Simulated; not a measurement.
## Magnetic state of EuZn2P2 from several starts

A self-consistent run ends on one state, which hangs on the start. Several orders of EuZn2P2 are therefore started and their energies compared.

Main program and level: unnamed code; PBE with U = 6 eV on Eu f; plane-wave spin-polarised DFT, collinear, PAW, self-consistent single point; PAW set soft_1.

Experimental background.

For EuZn2P2, trigonal CaAl2Si2-type (oriented single crystal grown from Sn flux, 2 K), “Superexchange Interaction in Insulating EuZn2P2” (2023, arxiv:2307.11924) gives, by SQUID magnetisation isotherm: moment (saturated moment per Eu) 6.8 μB [field-saturated moment (14-24 kOe), not the zero-field ordered moment].

This is a report of a sequence of runs, with most program output left out.

**1. The structure**

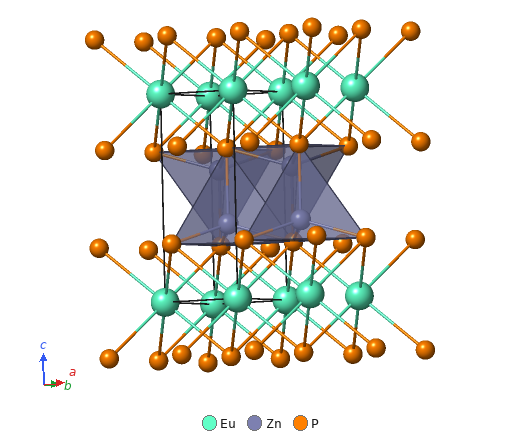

Start, viewed slightly off an axis; europium green, zinc blue, phosphorus orange. 2×1×1 cells are drawn. Some periodic images of atoms are drawn too.

**2. Order 1, typed as ferro +**

The density is converged from the given moments; the state reached depends on that start.

All moments start parallel, the simplest order.

Input file input.yaml:

```yaml
crystal:
  lattice:
    - [4.0641881185, 0.0, 0.0]
    - [-2.0320940593, 3.5196901564, 0.0]
    - [0.0, 0.0, 6.91072704]
  atoms:
    - { symbol: Eu, position: [0.0, 0.0, 0.0], spin: 7.0 }
    - { symbol: Zn, position: [0.66666667, 0.33333333, 0.36594143] }
    - { symbol: Zn, position: [0.33333333, 0.66666667, 0.63405857] }
    - { symbol: P, position: [0.66666667, 0.33333333, 0.72976618] }
    - { symbol: P, position: [0.33333333, 0.66666667, 0.27023382] }
magnetization:
  spin_polarized: true
kpoints:
  mp_grid: { grid: [10, 10, 6] }
hamiltonian:
  xc: pbe
  hubbard:
    sites: [{ species: Eu, l: f, u_eff: 6.0 }]
    projectors: ortho-atomic
  pseudopotentials: { kind: paw, paw: { folder: soft_1 } }
scf:
  occupations: { method: fermi_dirac, width: 0.05 }
  lower_state_search: "off"
checkpoint:
  write: ground.run
  compress: false
  write_wavefunctions: false
  write_every: 100000
```

Launch:

```console
$ dft run input.yaml --threads 4 --pin off --max-ram 8192MiB --backend cpu --events-out ev --progress --plain --runs-dir out
```

Elapsed: 12 s, on 4 threads of Arm Neoverse V1, shared host; peak memory 0.72 GiB; 44 s of CPU time.

Site moment by atom:

| atom | site moment (μB) |
| --- | --- |
| Eu1 | 6.86 |
| Zn2 | 0.00 |
| Zn3 | 0.00 |
| P4 | -0.03 |
| P5 | -0.03 |

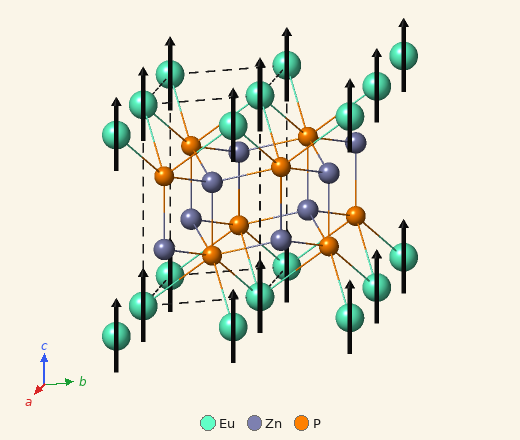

Site moment as arrows, the longest 6.86 μB. Up and down stand for the sign. Arrows give size and sign along the axis of quantisation, drawn up and down the page. Bonds to atoms that aren't drawn are left out. 2×2×1 cells are drawn. Some periodic images of atoms are drawn too.

The run ends ferromagnetic, with moments up to 6.86 μB.

**3. Start 2: antiferro q=(0,1/2,0) +−**

Wavevectors q are in fractions of the reciprocal vectors of the first cell as typed.

Opposed moments come next; the k mesh has the same density, so that energies compare.

The cell is doubled to 10 atoms to hold this order.

input.yaml, the sections that differ from step 2:

```yaml
crystal:
  lattice:
    - [4.0641881185, 0.0, 0.0]
    - [-4.0641881186, 7.0393803128, 0.0]
    - [0.0, 0.0, 6.91072704]
  atoms:
    - { symbol: Eu, position: [0.0, 0.0, 0.0], spin: 7.0 }
    - { symbol: Eu, position: [0.0, 0.5, 0.0], spin: -7.0 }
    - { symbol: Zn, position: [0.66666667, 0.166666665, 0.36594143] }
    - { symbol: Zn, position: [0.66666667, 0.666666665, 0.36594143] }
    - { symbol: Zn, position: [0.33333333, 0.333333335, 0.63405857] }
    - { symbol: Zn, position: [0.33333333, 0.833333335, 0.63405857] }
    - { symbol: P, position: [0.66666667, 0.166666665, 0.72976618] }
    - { symbol: P, position: [0.66666667, 0.666666665, 0.72976618] }
    - { symbol: P, position: [0.33333333, 0.333333335, 0.27023382] }
    - { symbol: P, position: [0.33333333, 0.833333335, 0.27023382] }
kpoints:
  mp_grid: { grid: [10, 5, 6] }
# magnetization, hamiltonian, scf, checkpoint: as in step 2
```

Elapsed: 39 s, on 4 threads; peak memory 2.2 GiB; 2.5 min of CPU time.

Site moment by atom:

| atom | site moment (μB) |
| --- | --- |
| Eu1 | 6.86 |
| Eu2 | -6.86 |
| Zn3 | 0.00 |
| Zn4 | 0.00 |
| Zn5 | 0.00 |
| Zn6 | 0.00 |
| P7 | -0.01 |
| P8 | 0.01 |
| P9 | 0.01 |
| P10 | -0.01 |

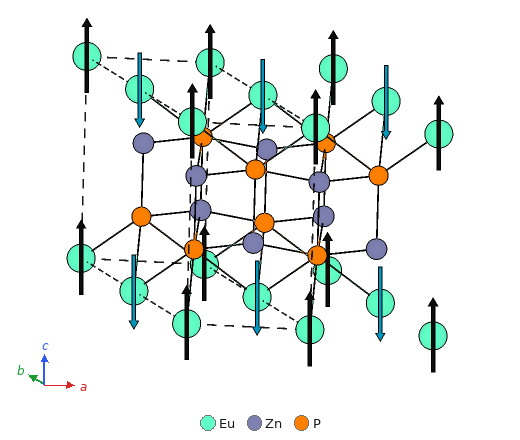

Site moment as arrows, the longest 6.86 μB. Up and down stand for the sign. Arrows give size and sign along the axis of quantisation, drawn up and down the page. The two directions have two colours. Bonds to atoms that aren't drawn are left out. 2×1×1 cells are drawn. Some periodic images of atoms are drawn too.

The run ends antiferromagnetic, with moments up to 6.86 μB, 1.19 meV an atom above the first run in free energy.

**4. The states side by side**

Lowest of the starts tried; no proof of the ground state. Ranking, by row:

| typed order | final state | order kept | energy over the lowest (meV an atom) | energy (meV a magnetic atom) | largest moment (μB) | net moment (μB a cell) | atoms |
| --- | --- | --- | --- | --- | --- | --- | --- |
| ferro + | ferromagnetic | yes | 0 | 0 | 6.863 | 7 | 5 |
| antiferro q=(0,1/2,0) +- | antiferromagnetic | yes | 1.195 | 5.973 | 6.86 | 0 | 10 |

**5. Outcome**

- lowest state found: ferromagnetic (typed ferro +)
- largest site moment in that state: 6.86 μB
- net moment a cell in that state: 7 μB
- next state: antiferromagnetic, 5.97 meV a magnetic atom higher

**Reading.** Of the runs that finished, the ferromagnetic state from the start «ferro +» lies lowest, with moments up to 6.86 μB, 6.0 meV a magnetic atom below the next, an antiferromagnetic state. The moments on Eu change by no more than 1 % between the orders, so they keep their size. A coupling run on the lowest state with moments reads a negative rotation (-0.25 meV a cell at q = (0.00, 0.00, -0.50) of its cell, a point of a coarse mesh), so another order, collinear or not, may lie lower; for orders in the ranking the self-consistent energies outweigh this reading.

To bear in mind: Only 2 distinct collinear end states were compared; further patterns, canted and longer-period orders are not in the ranking. Computed site moments are spin alone, and a bulk measurement is set against the net moment of the parallel state; measured ones hold the orbital part as well. The cell is a computed entry of a database, at its computed volume; whether it is the phase that this substance takes at low temperature was not checked, so the results belong to this structure alone. The program's own search for lower states was off in the run that this rests on. The 4f shell is half filled, so it carries no orbital moment to first order.

Computed beside measured:

```
                                     quantity  measured  PBE with U = 6 eV on Eu f
moment (net of the parallel state, a Eu) (μB)       6.8              7.00 (+2.9 %)
```

Measured values from arxiv:2307.11924 (2023).

Verdict: The moment is off by +2.9 %. No cell relaxation is part of this session.

[Logs and program files are shortened in this print: banners, set-up blocks, solver, clock and traceback lines can be left out without a mark of their own.]

[Logs are printed without paths, hosts, clocks, repeated set-up lines and the standing remarks that a program may print on its own settings, such as how far it seeks lower states.]

[Hosts, paths, dates, database ids (printed as entryN), source tags and the programs' standing remarks are cut or masked in the printed files.]

[Where a cell is said to come from a database of computed structures, the database is the Materials Project.]
